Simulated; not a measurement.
TlI$_{7}$

```
Tl I
1.0
    10.54105    0.00000    0.00000
     0.00000   10.54105    0.00000
     0.00000    0.00000   10.54105
Tl I
4 28
Direct
  0.00000 0.00000 0.00000
  0.50000 0.50000 0.00000
  0.50000 0.00000 0.50000
  0.00000 0.50000 0.50000
  0.50000 0.00000 0.00000
  0.00000 0.50000 0.00000
  0.00000 0.00000 0.50000
  0.50000 0.50000 0.50000
  0.25000 0.25000 0.00000
  0.75000 0.75000 0.00000
  0.75000 0.25000 0.50000
  0.25000 0.75000 0.50000
  0.75000 0.00000 0.25000
  0.25000 0.50000 0.25000
  0.25000 0.00000 0.75000
  0.75000 0.50000 0.75000
  0.50000 0.25000 0.25000
  0.00000 0.75000 0.25000
  0.00000 0.25000 0.75000
  0.50000 0.75000 0.75000
  0.75000 0.25000 0.00000
  0.25000 0.75000 0.00000
  0.25000 0.25000 0.50000
  0.75000 0.75000 0.50000
  0.25000 0.00000 0.25000
  0.75000 0.50000 0.25000
  0.75000 0.00000 0.75000
  0.25000 0.50000 0.75000
  0.00000 0.25000 0.25000
  0.50000 0.75000 0.25000
  0.50000 0.25000 0.75000
  0.00000 0.75000 0.75000
```

Space group Fm-3m; a structure generated by program, which may or may not match a known phase.

Level of theory: DFT PBE, scalar-relativistic, plane waves, PAW.

Core electrons are frozen (PAW), and the valence fields are smoothed inside the atomic spheres.

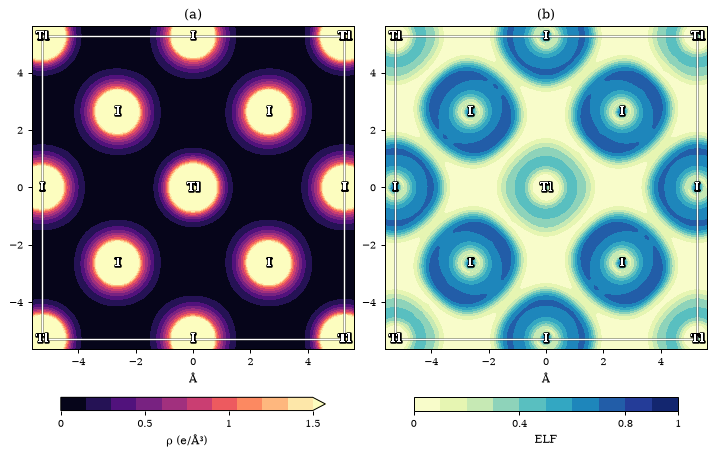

Figure 1. (a) valence charge density (pseudo); (b) ELF on the (001) plane of the conventional cell.

> Interpret the plot.

The plane passes through Tl and I nuclei. Tl–I (3.73 Å): ρ is about 0.08 e/Å³ halfway; the ELF peaks at about 0.75 in the valence shell of I, 1.3 Å from its nucleus, and drops to about 0.10 between the two atoms. I–I (3.73 Å): the density is about 0.09 e/Å³ at the midpoint; the ELF is about 0.15 at the midpoint. Between the atoms the lowest density in this plane is 0.02 e/Å³.

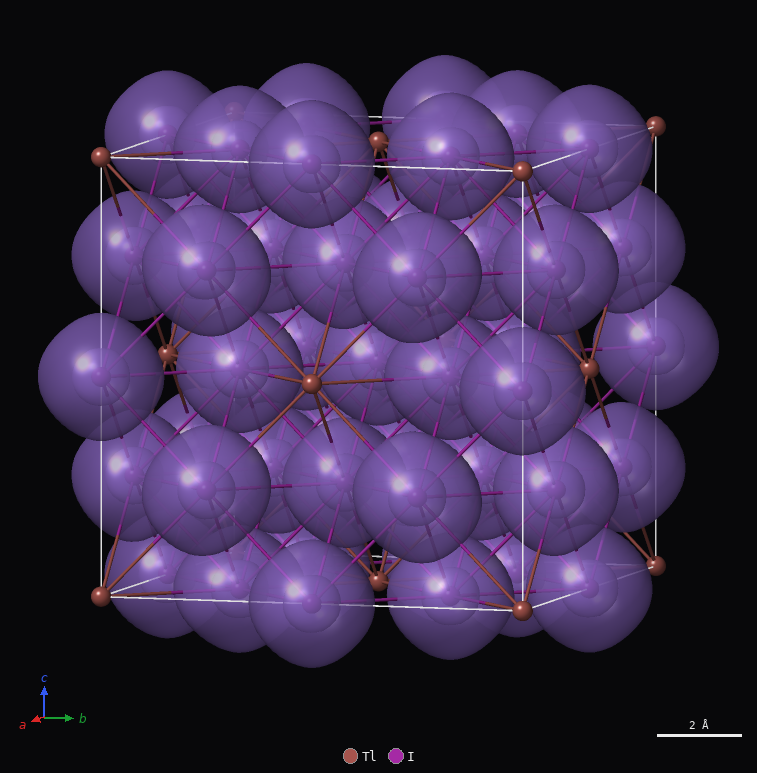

Figure 2. Isosurface of the electron localisation function at 0.55 (purple), seen slightly off an axis. Core shells and regions of very low density are left out. Sticks mark near contacts.

> Describe the localisation domains.

The ELF exceeds this value in 28 regions wrapped around I (the valence shell of each), counted in one cell of 32 atoms. Regions shared between cells count once.

> Metal or insulator at this level of theory?

It is metallic or semimetallic at this level of theory: no gap opens.

The PBE cell relaxation behind this (8 atoms in its input) took 3 min of wall time on one thread of Intel Xeon Platinum 8488C (Sapphire Rapids), with a peak memory of 0.99 GiB. Launch command: `dft run input.yaml --threads 1 --pin off --max-ram 2560MiB --backend cpu --events-out ev --progress --plain --runs-dir out`. The host was shared, and the program was a development build.
